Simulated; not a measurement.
## Energy of TiAl along a strain of the cell

System: TiAl (P4/mmm, 2 atoms in the cell).
Method: DFT PBEsol, scalar-relativistic, plane waves, PAW, PAW set soft_1, no spin polarisation.

The 6 runs differ only in the geometry, by a strain of the cell at fixed fractional positions. Against run 4, the strain is εzz = η. The structure derives from an entry of the Crystallography Open Database.

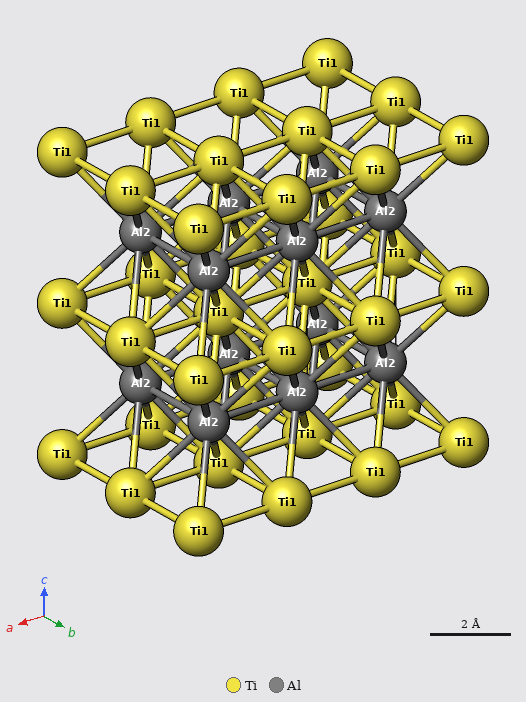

Figure 1. The structure of run 4 (ball-and-stick view of the cell of the calculation, repeated 3 × 2 × 2, seen at an oblique angle; atoms are numbered from 1 in the order of the input).

## Input of run 4
```yaml
crystal:
  lattice:
    - [2.7947420408, 0.0, 0.0]
    - [0.0, 2.7947420408, 0.0]
    - [0.0, 0.0, 4.1999]
  atoms:
    - { symbol: Ti, position: [0.0, 0.0, 0.0] }
    - { symbol: Al, position: [0.5, 0.5, 0.5] }
basis:
  ecutwfc: 520.0
kpoints:
  mp_grid: { grid: [16, 16, 12] }
hamiltonian:
  xc: pbesol
  pseudopotentials: { kind: paw, paw: { folder: soft_1 } }
scf:
  occupations: { method: gaussian, width: 0.15 }
output:
  forces: true
  stress: true
  eigenvalues: true
```

Command:
```bash
dft run input.yaml --threads 1 --pin off --max-ram 2048MiB --backend cpu --events-out ev --progress --plain --runs-dir out
```

Lattice vectors (Å) and fractional positions of run 4:
```
   2.794742    0.000000    0.000000
   0.000000    2.794742    0.000000
   0.000000    0.000000    4.199900
Ti  0.000000  0.000000  0.000000
Al  0.500000  0.500000  0.500000
```

Run 2 differs from it as follows:
```diff
-    - [0.0, 0.0, 4.1999]
+    - [0.0, 0.0, 3.7153]
```

## Results, with one run withheld

| run | strain parameter η (%) | free energy per atom, from the lowest run given (meV) | pressure (GPa) |
| --- | --- | --- | --- |
| 1 | −15.3837 | 121.89 | 19.24 |
| 2 | −11.5384 | ? | ? |
| 3 | −7.6930 | 0.17 | 5.25 |
| 4 | 0.0000 | 0.00 | −4.36 |
| 5 | 3.8453 | 38.11 | −7.87 |
| 6 | 7.6930 | 95.68 | −10.64 |

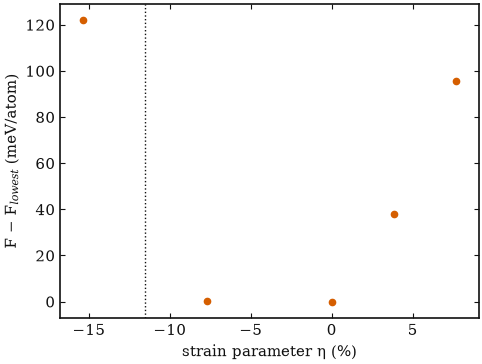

Figure 2. Free energy per atom of the runs given; the dotted line marks run 2.

What should run 2 give?

A cubic polynomial in the coordinate, fitted to the 5 runs given, misses them by at most 0.32 meV per atom. With x = η + 2.3077, it reads F = −10.995 + 2.9309 x + 0.87286 x² − 0.0098338 x³ (meV per atom). At run 2 it gives 44.06 meV per atom, and the run itself gives 43.63. The fit has its minimum at η = −3.9415 %.

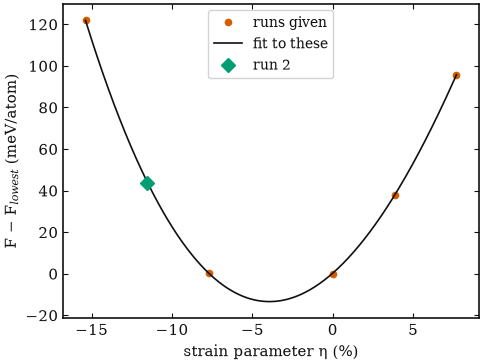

Figure 3. The fit and the withheld run.

## Output, shortened to warnings, some set-up lines, iterations and results (run 2)
```
Warning: [file] the record states the generating functional pbe (its physics header spells it `PBE`), which answers neither for hamiltonian.xc's functional nor for the pbesol family's — results may be inconsistent (PPs are generated against a specific XC)
Warning: [file] the record states the generating functional pbe (its physics header spells it `PBE`), which answers neither for hamiltonian.xc's functional nor for the pbesol family's — results may be inconsistent (PPs are generated against a specific XC)
Basis set: ecut = 520 eV, 773 PW (Γ), exchange–correlation on 48×48×60 points (8 copies of the dense FFT grid, shifted against one another)
Symmetry: 16 space group operations
k-points: 315 of 3072
Initial density: superposition of atomic densities (chi_scale 0.1, normalization cell, long waves kept (reshape's long-wave potential 0.00 eV rms))
[...]
SCF iter   1: F=—  HF=-2999.429176 eV  |F-HF|=—  |Δ(HF+E_count)|=         —  Δρ=4.65e-2  dr2=5.79e-1  ethr=3.10e-3  ⟨swp⟩=4.9  Hψ=18779  notcnv=0
SCF iter   2: F=—  HF=-2999.260224 eV  |F-HF|=—  |Δ(HF+E_count)|=   1.69e-1  Δρ=2.53e-2  dr2=1.94e-1  ethr=3.10e-3  ⟨swp⟩=2.0  Hψ=7572  notcnv=0  defer=44
SCF iter   3: F=—  HF=-2999.168298 eV  |F-HF|=—  |Δ(HF+E_count)|=   9.19e-2  Δρ=2.86e-3  dr2=2.82e-3  ethr=1.29e-3  ⟨swp⟩=2.1  Hψ=6276  notcnv=0  defer=46
SCF iter   4: F=—  HF=-2999.167658 eV  |F-HF|=—  |Δ(HF+E_count)|=   6.40e-4  Δρ=7.63e-4  dr2=2.28e-4  ethr=1.88e-5  ⟨swp⟩=2.1  Hψ=6047  notcnv=0  defer=44
SCF iter   5: F=—  HF=-2999.167601 eV  |F-HF|=—  |Δ(HF+E_count)|=   5.72e-5  Δρ=2.49e-4  dr2=2.75e-5  ethr=1.52e-6  ⟨swp⟩=1.7  Hψ=4482  notcnv=0  defer=44
SCF iter   6: F=—  HF=-2999.167594 eV  |F-HF|=—  |Δ(HF+E_count)|=   7.10e-6  Δρ=6.45e-5  dr2=1.50e-6  ethr=1.83e-7  ⟨swp⟩=2.4  Hψ=4805  notcnv=0  defer=44
SCF iter   7: F=-2999.167593 eV  HF=-2999.167593 eV  |F-HF|=1.47e-8  |Δ(HF+E_count)|=   4.64e-7  Δρ=8.40e-6  dr2=2.48e-8  ethr=6.67e-10  ⟨swp⟩=3.0  Hψ=13226  notcnv=0
SCF 1 converged in 7 iterations: F = -2999.167593 eV  dr2 = 2.48e-8
SCF converged after 7 iterations
Free energy (F): -2999.167593 eV
Harris-Foulkes:  -2999.167593 eV  (|F-HF|=1.47e-8)
Internal energy: -2999.148660 eV  (E = F + TS)
E sigma→0 (E₀):  -2999.158127 eV
Entropy (-TS):   -0.018933 eV (-9.466 meV/atom)
Fermi energy:    12.392043 eV
--- Per-component energies (eV) ---
  E_band       = -142.139613
  E_kinetic    = 308.924452
  E_local      = -1061.319779  (includes V_loc(G=0)·N_el)
  E_nonlocal   = 73.971875
  E_hartree    = 445.928395
  E_xc         = -154.811371
  E_vxc        = -177.128697  (∫ρ·V_xc dr)
  E_paw        = -1475.176491  (= ΣΔE_a)
  E_vpaw       = -178.444170  (= ΣTr[D̂ρ^β])
  E_aug_tail   = -0.000025  (compensation charges beyond the density's cutoff)
  E_ewald      = -1136.824240
  E_core_change = 0.158524  (= ΣΔE_core)
  E_smearing   = -0.018933  (= −TS)
  E_closure    = 0.000000  (closes the sum)
  Σ components = -2999.167593   (vs F -2999.167593, Δ=0.00e0)
--- Forces (eV/Å), atoms counted from 1 ---
  atom   1  Ti    -0.00000000     0.00000000     0.00000000
  atom   2  Al     0.00000000    -0.00000000    -0.00000000
  max |Σ_I F_I| component: 1.07e-30 eV/Å
--- Stress (GPa, compression-positive) ---
        9.720827       0.000000       0.000000
        0.000000       9.720827       0.000000
        0.000000       0.000000      15.151513
  P = ⅓ Tr σ = 11.5311 GPa (115.311 kbar)
```

Warnings of the run: the PAW datasets were made with another functional.

Cost: 6 timed runs behind this (PBEsol single point; inputs of 2 atoms) needed 14 to 18 s of wall time each (median 16 s), on one thread of Arm Neoverse N1. The hosts were shared with other jobs. The program was a development build.
